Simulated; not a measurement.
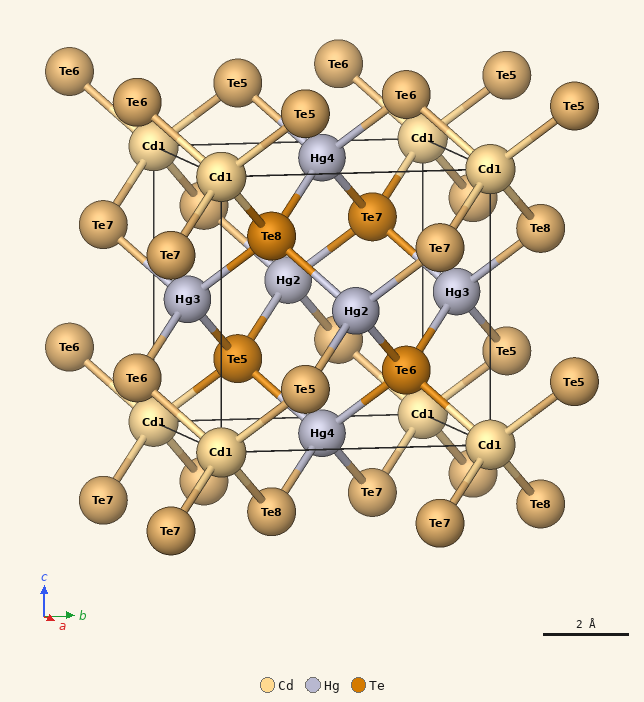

**Figure 1.** The structure (ball-and-stick view of the cell of the calculation, seen slightly off an axis; neighbours outside the cell are drawn fainter; atoms are numbered from 1 in the order of the input).

Single-point calculation of CdHg3Te4

System: CdHg3Te4 (8 atoms in the cell).
Method: DFT PBEsol, scalar-relativistic, plane waves, PAW, no spin polarisation.

The structure derives from a Materials Project entry. Figures and captions count atoms from 1; the log counts them from 0 in places.

Input file
```yaml
crystal:
  lattice:
    - [6.57103147, 0.0, 0.0]
    - [0.0, 6.57103147, 0.0]
    - [0.0, 0.0, 6.57103147]
  atoms:
    - { symbol: Cd, position: [0.0, 0.0, 0.0] }
    - { symbol: Hg, position: [0.0, 0.5, 0.5] }
    - { symbol: Hg, position: [0.5, 0.0, 0.5] }
    - { symbol: Hg, position: [0.5, 0.5, 0.0] }
    - { symbol: Te, position: [0.24983411, 0.24983411, 0.24983411] }
    - { symbol: Te, position: [0.75016589, 0.75016589, 0.24983411] }
    - { symbol: Te, position: [0.24983411, 0.75016589, 0.75016589] }
    - { symbol: Te, position: [0.75016589, 0.24983411, 0.75016589] }
basis:
  ecutwfc: 420
kpoints:
  mp_grid: { grid: [4, 4, 4] }
hamiltonian:
  xc: pbesol
scf:
  occupations: { method: gaussian, width: 0.1 }
output:
  forces: true
  stress: true
  eigenvalues: true
```

Run on 4 threads of Intel Xeon @ 2.70GHz, 189 GiB of memory available, shared host.

Launched with:
```bash
dft run input.yaml --threads 4 --pin off --max-ram 9216MiB --backend cpu --events-out ev --progress --plain --runs-dir out
```

The program's output
```
Engine: dft, x86_64-unknown-linux-gnu
Pseudopotentials: kind: paw
Pseudopotential: Cd, paw, valence charge 20, recommended cutoff 420 eV (normal), Cd.paw
Pseudopotential: Hg, paw, valence charge 20, recommended cutoff 420 eV (normal), Hg.paw
Pseudopotential: Te, paw, valence charge 16, recommended cutoff 420 eV (normal), Te.paw
Functional definition: PBEsol
  exchange = pbesol_x
  correlation = pbesol_c
Crystal: 8 atoms, lattice volume = 283.727 Å³
Basis set: ecut = 420 eV, 5497 PW (Γ), exchange–correlation on 90×90×90 points (8 copies of the dense FFT grid, shifted against one another)
Bands: 87, of which v1, the nominal top of the filled ones, is band 72 counted from 1 (71 counted from 0)
Symmetry: 24 space group operations
Space group: P-43m (ITA 215), of the structure as read, at distance tolerance 6.6e-5 Å
k-points: 10 of 64 (time reversal used)
Non-local potential: Cd, projectors of the file, l = 0: 3, l = 1: 2, l = 2: 2, l = 3: 1
Non-local potential: Hg, projectors of the file, l = 0: 3, l = 1: 2, l = 2: 2, l = 3: 1
Non-local potential: Te, projectors of the file, l = 0: 2, l = 1: 2, l = 2: 2, l = 3: 2
PAW form: soft (Blöchl's): semilocal exchange-correlation on the pseudo side does not see the compensation charge
PAW frozen core: Cd, regenerated for the run's functional, and the local potential with it (the file was generated under x = pbe(κ = 0.804, μ = 0.2195149727645171), c = pbe(β = 0.06672455060314922))
PAW frozen core: Hg, regenerated for the run's functional, and the local potential with it (the file was generated under x = pbe(κ = 0.804, μ = 0.2195149727645171), c = pbe(β = 0.06672455060314922))
PAW frozen core: Te, regenerated for the run's functional, and the local potential with it (the file was generated under x = pbe(κ = 0.804, μ = 0.2195149727645171), c = pbe(β = 0.06672455060314922))
PAW one-centre angular grid: Cd, 590 points (default); XC on 64 Gauss nodes
PAW one-centre angular grid: Hg, 590 points (default); XC on 64 Gauss nodes
PAW one-centre angular grid: Te, 590 points (default); XC on 64 Gauss nodes
Initial density: superposition of atomic densities (neutral atoms: chi_scale 0, normalization atom), corrected by the library's trained network
Initial wavefunctions: pseudopotential atomic-orbital guess
Functional: x = pbesol(κ = 0.804, μ = 0.12345679012345678), c = pbesol(β = 0.046)
SCF iter   1: F=—  HF=-76795.734471 eV  |F-HF|=—  |Δ(HF+E_count)|=         —  Δρ=2.84e-3  dr2=3.23e-2  ethr=1.77e-3  ⟨swp⟩=6.6  Hψ=3282  notcnv=0  defer=12
preconditioner: auto → Resta (q_TF=auto, 2.437 Å⁻¹)  ε∞=4.3  [insulator: Δε(μ)=0.689 eV  Ē_g=10.349 eV  σ=0.100 eV  W_gap=0.67  n_scr=80 (ndim 8)  ℏωp=18.7 eV  f_vac=0.198  D(μ)=0.49/eV (n_scr^D=0)  ε∞_Penn≈4.3]
SCF iter   2: F=—  HF=-76795.727318 eV  |F-HF|=—  |Δ(HF+E_count)|=   7.15e-3  Δρ=1.43e-3  dr2=1.01e-2  ethr=2.25e-5  ⟨swp⟩=2.0  Hψ=1369  notcnv=0  defer=14
SCF iter   3: F=—  HF=-76795.726544 eV  |F-HF|=—  |Δ(HF+E_count)|=   7.75e-4  Δρ=3.32e-4  dr2=5.21e-4  ethr=7.01e-6  ⟨swp⟩=2.3  Hψ=1197  notcnv=0
automatic band count: iteration 3 solves 83 bands in place of 87: the levels show a gap, and the empty bands left out lie too high to hold charge; the band table lists the bands solved (type scf.n_extra_bands for more)
SCF iter   4: F=—  HF=-76795.726881 eV  |F-HF|=—  |Δ(HF+E_count)|=   3.37e-4  Δρ=1.71e-4  dr2=1.67e-4  ethr=3.62e-7  ⟨swp⟩=2.0  Hψ=1326  notcnv=0
SCF iter   5: F=—  HF=-76795.727060 eV  |F-HF|=—  |Δ(HF+E_count)|=   1.79e-4  Δρ=8.62e-5  dr2=2.62e-5  ethr=1.16e-7  ⟨swp⟩=2.0  Hψ=1457  notcnv=0
SCF iter   6: F=—  HF=-76795.726975 eV  |F-HF|=—  |Δ(HF+E_count)|=   8.52e-5  Δρ=2.61e-5  dr2=2.03e-6  ethr=1.82e-8  ⟨swp⟩=2.0  Hψ=1467  notcnv=0
SCF iter   7: F=-76795.726977 eV  HF=-76795.726977 eV  |F-HF|=8.18e-8  |Δ(HF+E_count)|=   2.40e-6  Δρ=4.83e-6  dr2=6.68e-8  ethr=6.94e-11  ⟨swp⟩=8.8  Hψ=4118  notcnv=0
SCF 1 converged in 7 iterations: F = -76795.726977 eV  dr2 = 6.68e-8
  greatest PAW one-centre occupation: 1.000 electrons in one spin orbital (limit 2), on the Cd atom at site 0 (counted from 0), in its partial waves of l = 0
SCF converged after 7 iterations
Free energy (F): -76795.726977 eV
Harris-Foulkes:  -76795.726977 eV  (|F-HF|=8.18e-8)
Internal energy: -76795.724540 eV  (E = F + TS)
E sigma→0 (E₀):  -76795.725759 eV
Entropy (-TS):   -0.002437 eV (-0.305 meV/atom)
Fermi energy:    7.576445 eV
--- Per-component energies (eV) ---
  E_band       = -3201.693782
  E_kinetic    = 3035.536500
  E_local      = -20257.548512  (includes V_loc(G=0)·N_el)
  E_nonlocal   = -965.727415
  E_hartree    = 9897.898554
  E_xc         = -1322.536149
  E_vxc        = -1418.569888  (∫ρ·V_xc dr)
  E_paw        = -51754.864609  (= ΣΔE_a)
  E_vpaw       = -3391.193885  (= ΣTr[D̂ρ^β])
  E_aug_tail   = 0.001797  (compensation charges beyond the density's cutoff)
  E_ewald      = -15431.311881
  E_core_change = 2.827174  (= ΣΔE_core)
  E_smearing   = -0.002437  (= −TS)
  E_closure    = 0.000000  (closes the sum)
  Σ components = -76795.726977   (vs F -76795.726977, Δ=0.00e0)
--- Forces (eV/Å), atoms counted from 1 ---
  atom   1  Cd    -0.00000000     0.00000000    -0.00000000
  atom   2  Hg    -0.00000000    -0.00000000    -0.00000000
  atom   3  Hg    -0.00000000     0.00000000     0.00000000
  atom   4  Hg    -0.00000000    -0.00000000    -0.00000000
  atom   5  Te    -0.00878592    -0.00878592    -0.00878592
  atom   6  Te     0.00878592     0.00878592    -0.00878592
  atom   7  Te    -0.00878592     0.00878592     0.00878592
  atom   8  Te     0.00878592    -0.00878592     0.00878592
  max |Σ_I F_I| component: 1.86e-16 eV/Å
--- Stress (GPa, compression-positive) ---
       -1.156502       0.000000       0.000000
       -0.000000      -1.156502      -0.000000
       -0.000000       0.000000      -1.156502
  P = ⅓ Tr σ = -1.1565 GPa (-11.565 kbar)
--- Band table (eV; the first three rows and the last of 10) ---
  k-point 0: bands = ["-107.1000", "-107.1000", "-107.1000", "-94.6301", "-55.7217", "-55.7217", "-55.7217", "-55.5001", "-55.5001", "-55.5001", "-55.5001", "-55.5001", "-55.5001", "-55.4974", "-55.4974", "-55.4974", "-28.8464", "-28.8464", "-28.8458", "-28.8458", "-28.8458", "-28.8455", "-28.8455", "-28.8455", "-28.8238", "-28.8238", "-28.8237", "-28.8237", "-28.8237", "-28.8233", "-28.8233", "-28.8233", "-28.8227", "-28.8219", "-28.8219", "-28.8219", "-3.9652", "-3.3185", "-3.3185", "-3.3185", "-0.6556", "-0.6556", "-0.6556", "-0.6476", "-0.6476", "0.6831", "0.6831", "0.6831", "0.7980", "0.8757", "0.8757", "0.8896", "0.8896", "0.8896", "1.0842", "1.0842", "1.1121", "1.3256", "1.3256", "1.3256", "2.4049", "2.4049", "3.0147", "5.5187", "5.5187", "5.5187", "5.5706", "5.5706", "5.5706", "7.0001", "7.5457", "7.5457", "7.5457", "9.4040", "9.4040", "10.0195", "10.0830", "10.0830", "10.0830", "11.9072", "11.9072", "11.9072", "14.0825"]
  k-point 1: bands = ["-107.1000", "-107.1000", "-107.1000", "-94.6301", "-55.7217", "-55.7217", "-55.7217", "-55.5001", "-55.5001", "-55.5001", "-55.5001", "-55.5001", "-55.5001", "-55.4974", "-55.4974", "-55.4974", "-28.8463", "-28.8463", "-28.8459", "-28.8458", "-28.8458", "-28.8456", "-28.8455", "-28.8455", "-28.8238", "-28.8237", "-28.8237", "-28.8237", "-28.8237", "-28.8234", "-28.8233", "-28.8233", "-28.8226", "-28.8221", "-28.8219", "-28.8219", "-3.8770", "-3.4177", "-3.3190", "-3.3190", "-0.6768", "-0.6557", "-0.6557", "-0.6447", "-0.6423", "0.6818", "0.6944", "0.6944", "0.8240", "0.8456", "0.8456", "0.8547", "0.8679", "0.9483", "1.0549", "1.0817", "1.0966", "1.1401", "1.3784", "1.3784", "2.4010", "2.6642", "3.3229", "5.3639", "5.3639", "5.3742", "5.3759", "5.7767", "5.7767", "5.8052", "7.1509", "7.1509", "8.7202", "9.5402", "9.9512", "10.2720", "10.4591", "10.7562", "10.7562", "11.2378", "12.4637", "12.4637", "14.5506"]
  k-point 2: bands = ["-107.1000", "-107.1000", "-107.1000", "-94.6301", "-55.7217", "-55.7217", "-55.7217", "-55.5001", "-55.5001", "-55.5001", "-55.5001", "-55.5001", "-55.5001", "-55.4974", "-55.4974", "-55.4974", "-28.8462", "-28.8461", "-28.8461", "-28.8459", "-28.8458", "-28.8458", "-28.8456", "-28.8456", "-28.8238", "-28.8237", "-28.8236", "-28.8236", "-28.8236", "-28.8235", "-28.8234", "-28.8234", "-28.8224", "-28.8223", "-28.8219", "-28.8219", "-3.6802", "-3.6259", "-3.3196", "-3.3196", "-0.6960", "-0.6558", "-0.6558", "-0.6418", "-0.6390", "0.7207", "0.7207", "0.7239", "0.7280", "0.7901", "0.7901", "0.8486", "0.9318", "1.0270", "1.0277", "1.0374", "1.0385", "1.0876", "1.4292", "1.4292", "2.3969", "2.7234", "4.1686", "4.6907", "5.2017", "5.2017", "5.2052", "5.2542", "6.3317", "6.3317", "6.4536", "6.4536", "9.4957", "9.6773", "10.5756", "10.6141", "10.6275", "11.0863", "12.1291", "12.1291", "12.8039", "12.8039", "13.6585"]
  k-point 9: bands = ["-107.1000", "-107.1000", "-107.1000", "-94.6301", "-55.7217", "-55.7217", "-55.7217", "-55.5001", "-55.5001", "-55.5001", "-55.5001", "-55.5001", "-55.5001", "-55.4975", "-55.4974", "-55.4974", "-28.8460", "-28.8460", "-28.8460", "-28.8459", "-28.8459", "-28.8459", "-28.8456", "-28.8456", "-28.8237", "-28.8237", "-28.8237", "-28.8237", "-28.8237", "-28.8234", "-28.8234", "-28.8234", "-28.8224", "-28.8221", "-28.8221", "-28.8221", "-3.4971", "-3.4971", "-3.4971", "-3.4353", "-0.6606", "-0.6606", "-0.6606", "-0.6364", "-0.6364", "0.6959", "0.6959", "0.6959", "0.7485", "0.7485", "0.9992", "0.9992", "0.9992", "1.0753", "1.0753", "1.0753", "1.1948", "1.1948", "1.1948", "1.3633", "2.4365", "2.4365", "2.4365", "3.0043", "6.6062", "6.6062", "6.6062", "6.7169", "6.7169", "6.7582", "6.7582", "6.7582", "8.2648", "8.2648", "8.2648", "9.0252", "12.5434", "12.5434", "12.6065", "12.6065", "12.6065", "12.6891", "12.6891"]
```

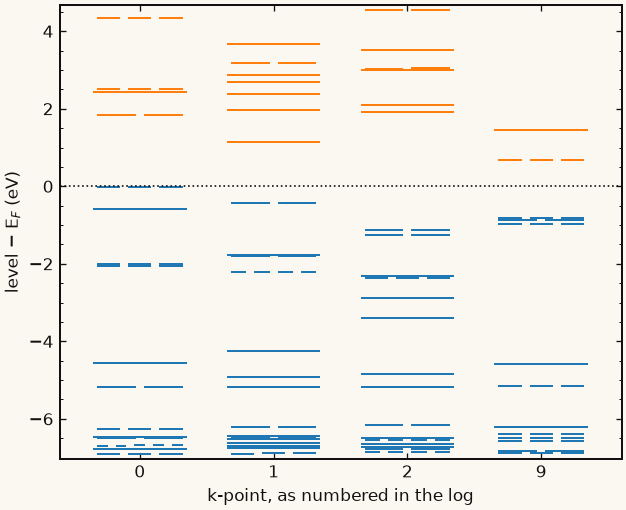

**Figure 2.** Kohn–Sham levels near the Fermi level (dotted) at the few k-points that the log prints; levels within 0.02 eV of each other stand side by side. The system is metallic on the full mesh.

Key numbers

- outcome: converged
- space group (tolerance 0.01 Å): P-43m (215)
- electrons treated: 144
- free energy: −76795.7270 eV
- Fermi energy: 7.576 eV
- gap on the k-point mesh: none (metallic)
- pressure: −1.16 GPa
- largest force (length of the vector): 0.015 eV/Å
- wall time: 6.2 s (CPU time 22 s)
- peak memory: 0.86 GiB

Remarks

Spin–orbit coupling is left out, which matters for Hg.
